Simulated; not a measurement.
# AlP: thermal expansion from first principles

AlP, cubic, space group F4̄3m (No. 216), a = 5.450 Å. Computed with PBE+D3(BJ) phonons from Quantum ESPRESSO in the quasi-harmonic approximation.

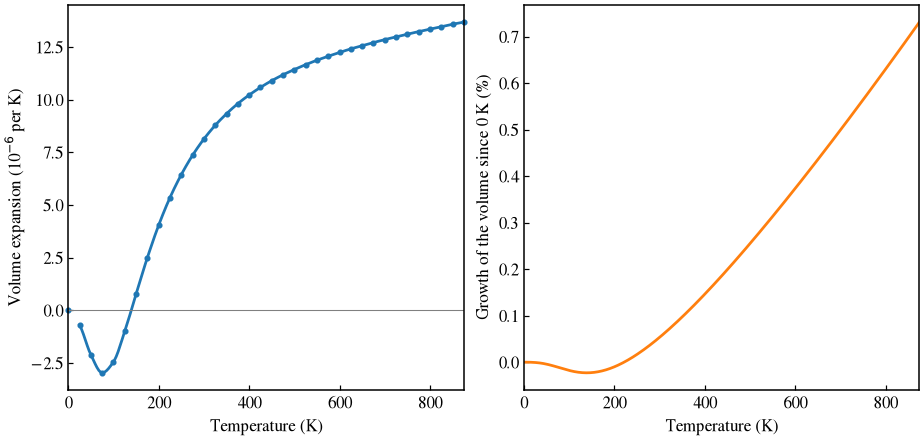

At 300 K the volume grows by 8.1 × 10⁻⁶ per kelvin, which is 2.7 × 10⁻⁶ for a length. Below about 140 K the coefficient is negative: there the crystal contracts as it warms. From 0 to 875 K the volume grows by 0.73 % in all. These are quasi-harmonic values: phonons at several volumes, no other anharmonic effects.

Wall times in the study that this comes from, which may hold more runs than are used here (PBE+D3(BJ), AlP, cutoff 40 Ry), on shared hosts:

| program | run | atoms | k-mesh | supercell | hardware | runs | wall time |
| --- | --- | --- | --- | --- | --- | --- | --- |
| Quantum ESPRESSO's pw.x | SCF | 2 | 6×6×6 | – | 4 MPI ranks of Arm Neoverse V2 | 1 | 1.6 s |
| Quantum ESPRESSO's pw.x | cell relaxation | 2 | 8×8×8 | – | 4 MPI ranks of Arm Neoverse V2 | 1 | 6 s |
| Quantum ESPRESSO's pw.x | SCF | 2 | 8×8×8 | – | 4 MPI ranks of Arm Neoverse V2 | 6 | 2.3 to 2.5 s each |
| Quantum ESPRESSO's ph.x | phonons by linear response | 2 | 8×8×8 | – | 4 MPI ranks of Arm Neoverse V2 | 6 | 24 to 25 s each |
| Quantum ESPRESSO's pw.x | SCF | 54 in the unit cell | 2×2×2 | 3×3×3 | 2 MPI ranks of Arm Neoverse V2 | 7 | 14 to 17 min each |
| Quantum ESPRESSO's d3hess.x | Hessian of the dispersion term | 2 | 8×8×8 | – | 1 thread of Arm Neoverse V2 | 4 | 1.5 to 1.6 s each |

Each time is that of one step. Some steps read the files of earlier runs, which need not all be listed here.

[This study's Quantum ESPRESSO runs used version 7.5.]
